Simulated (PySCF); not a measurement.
# r2SCAN/cc-pVTZ run of CO2 (carbon dioxide)

What is the vertical singlet–triplet gap of CO2 (carbon dioxide) at r2SCAN/cc-pVTZ? The job is set up through a Python script.

Program for the calculation: PySCF 2.14.0.

6 further runs of the same task are left out: 6 set aside as unsound or not needed.

### Step 1. The molecule

CO2: 3 atoms, total charge 0, spin state singlet. As SMILES, `O=C=O`. The coordinates come from a GFN2-xTB relaxation.

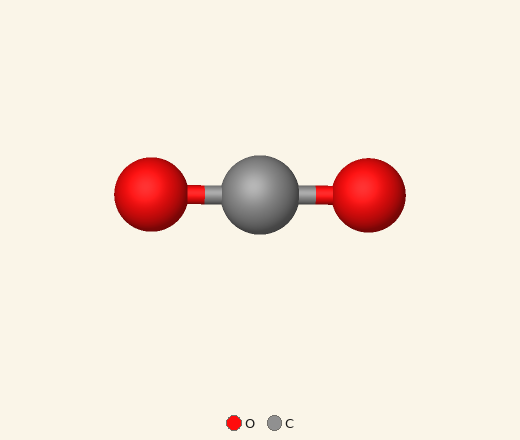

Viewed from a chosen angle; oxygen red, carbon grey.

### Step 2. A single-point energy at r2SCAN/cc-pVTZ

input.xyz reads:

```xyz
3

O      0.367370    -1.079490     0.087210
C      0.000170     0.000090     0.000100
O     -0.367540     1.079400    -0.087300
```

run.py reads:

```python
from pyscf import gto, dft

molecule = gto.M(
    atom='input.xyz',
    max_memory=1860,
    spin=0,
    verbose=3,
    basis='cc-pvtz',
)

mf = dft.RKS(molecule)
mf.xc = 'r2scan'
mf.grids.level = 5
mf.conv_tol = 1e-10
mf.kernel()
if not mf.converged:
    mf = mf.newton().run(mf.mo_coeff, mf.mo_occ)

etot = mf.e_tot
print('E = %.10f Eh' % etot)
```

Run with:

```console
OMP_NUM_THREADS=1 python run.py
```

The log of the run:

```text
converged SCF energy = -188.57005145199
E = -188.5700514520 Eh
```

Run time: 16 s. Hardware: 1 thread of Arm Neoverse V1, shared host; peak memory 0.46 GiB.

### Step 3. The triplet

run.py reads:

```python
from pyscf import gto, dft

mol = gto.Mole()
mol.atom = 'O 0.367370 -1.079490 0.087210; C 0.000170 0.000090 0.000100; O -0.367540 1.079400 -0.087300'
mol.verbose = 4
mol.spin = 2
mol.max_memory = 1860
mol.basis = 'cc-pvtz'
mol.build()

mf = dft.UKS(mol, xc='r2scan')
mf.conv_tol = 1e-10
mf.grids.level = 5
mf.kernel()
if not mf.converged:
    mf = mf.newton().run(mf.mo_coeff, mf.mo_occ)

e_final = mf.e_tot
print('E(%s) = %.9f' % ('R2SCAN', e_final))
```

Run with:

```console
OMP_NUM_THREADS=1 python run.py
```

The log of the run:

```text
PySCF version 2.14.0

[INPUT] num. atoms = 3
[INPUT] num. electrons = 22
[INPUT] charge = 0
[INPUT] spin (= nelec alpha-beta = 2S) = 2
[INPUT] symmetry False subgroup None
[INPUT] Mole.unit = angstrom
[INPUT] Symbol           X                Y                Z      unit          X                Y                Z       unit  Magmom
[INPUT]  1 O      0.367370000000  -1.079490000000   0.087210000000 AA    0.694228686381  -2.039940454207   0.164803015323 Bohr   0.0
[INPUT]  2 C      0.000170000000   0.000090000000   0.000100000000 AA    0.000321253441   0.000170075351   0.000188972612 Bohr   0.0
[INPUT]  3 O     -0.367540000000   1.079400000000  -0.087300000000 AA   -0.694549939823   2.039770378856  -0.164973090675 Bohr   0.0

nuclear repulsion = 59.2289582621296
number of shells = 27
number of NR pGTOs = 126
number of NR cGTOs = 90
basis = cc-pvtz
ecp = {}

******** <class 'pyscf.dft.uks.UKS'> ********
method = UKS
initial guess = minao
damping factor = 0
level_shift factor = 0
DIIS = <class 'pyscf.scf.diis.CDIIS'>
diis_start_cycle = 1
diis_space = 8
diis_damp = 0
SCF conv_tol = 1e-10
SCF conv_tol_grad = None
SCF max_cycles = 50
direct_scf = True
direct_scf_tol = 1e-13
number electrons alpha = 12  beta = 10
XC library pyscf.dft.libxc version 7.0.0
    S. Lehtola, C. Steigemann, M. J.T. Oliveira, and M. A.L. Marques.,  SoftwareX 7, 1–5 (2018)
XC functionals = r2scan
    J. W. Furness, A. D. Kaplan, J. Ning, J. P. Perdew, and J. Sun.,  J. Phys. Chem. Lett. 11, 8208-8215 (2020)
    J. W. Furness, A. D. Kaplan, J. Ning, J. P. Perdew, and J. Sun.,  J. Phys. Chem. Lett. 11, 9248-9248 (2020)
    J. W. Furness, A. D. Kaplan, J. Ning, J. P. Perdew, and J. Sun.,  J. Phys. Chem. Lett. 11, 8208-8215 (2020)
    J. W. Furness, A. D. Kaplan, J. Ning, J. P. Perdew, and J. Sun.,  J. Phys. Chem. Lett. 11, 9248-9248 (2020)
radial grids:
    Treutler-Ahlrichs [JCP 102, 346 (1995); DOI:10.1063/1.469408] (M4) radial grids

becke partition: Becke, JCP 88, 2547 (1988); DOI:10.1063/1.454033
pruning grids: <function nwchem_prune>
grids dens level: 5
symmetrized grids: False
atomic radii adjust function: <function treutler_atomic_radii_adjust>
small_rho_cutoff = 0
Set gradient conv threshold to 1e-05
tot grids = 128936
init E= -189.117725899305

[... the frontier-level lines of each cycle are left out ...]



cycle= 1 E= -188.198522624937  delta_E= 0.919  |g|= 0.366  |ddm|=  1.5


cycle= 2 E= -188.15729228642  delta_E= 0.0412  |g|= 0.53  |ddm|= 0.567


cycle= 3 E= -188.253866110273  delta_E= -0.0966  |g|= 0.0712  |ddm|= 0.311


cycle= 4 E= -188.261203293812  delta_E= -0.00734  |g|= 0.054  |ddm|= 0.328


cycle= 5 E= -188.263526645578  delta_E= -0.00232  |g|= 0.0399  |ddm|= 0.131


cycle= 6 E= -188.265670637535  delta_E= -0.00214  |g|= 0.0173  |ddm|= 0.202


cycle= 7 E= -188.265467361597  delta_E= 0.000203  |g|= 0.0326  |ddm|= 0.0427


cycle= 8 E= -188.26592546511  delta_E= -0.000458  |g|= 0.00286  |ddm|= 0.0233


cycle= 9 E= -188.265934905862  delta_E= -9.44e-06  |g|= 0.000449  |ddm|= 0.012


cycle= 10 E= -188.265935148016  delta_E= -2.42e-07  |g|= 0.000145  |ddm|= 0.00222


cycle= 11 E= -188.265935160187  delta_E= -1.22e-08  |g|= 8.08e-05  |ddm|= 0.000766


cycle= 12 E= -188.265935163986  delta_E= -3.8e-09  |g|= 3.67e-05  |ddm|= 0.000285


cycle= 13 E= -188.265935164552  delta_E= -5.66e-10  |g|= 1.76e-05  |ddm|= 4.6e-05


cycle= 14 E= -188.265935164786  delta_E= -2.35e-10  |g|= 4.79e-06  |ddm|= 3.25e-05


cycle= 15 E= -188.265935164845  delta_E= -5.84e-11  |g|= 4.03e-06  |ddm|= 1.89e-05


Extra cycle  E= -188.265935164911  delta_E= -6.61e-11  |g|= 4.09e-06  |ddm|= 2.61e-05
converged SCF energy = -188.265935164911  <S^2> = 2.0064533  2S+1 = 3.0042991
E(R2SCAN) = -188.265935165
```

Wall time 48 s (1 thread of Arm Neoverse V1, shared host); peak memory 0.49 GiB.

### Step 4. Results

At r2SCAN/cc-pVTZ:

| quantity | value |
| --- | --- |
| singlet: total energy | -188.57005 Eh |
| singlet: dipole moment | 0.00 D |
| singlet: HOMO energy | -9.37 eV |
| singlet: LUMO energy | 0.56 eV |
| singlet: HOMO–LUMO gap | 9.93 eV |
| triplet: total energy | -188.26594 Eh |
| triplet: dipole moment | 0.01 D |
| triplet: HOMO energy (highest over α and β) | -1.06 eV |
| triplet: ⟨S²⟩ | 2.006 |
| vertical energy of the triplet above the singlet | 8.275 eV |

What this shows: At this shape the triplet lies 8.28 eV (798 kJ/mol) above the singlet.
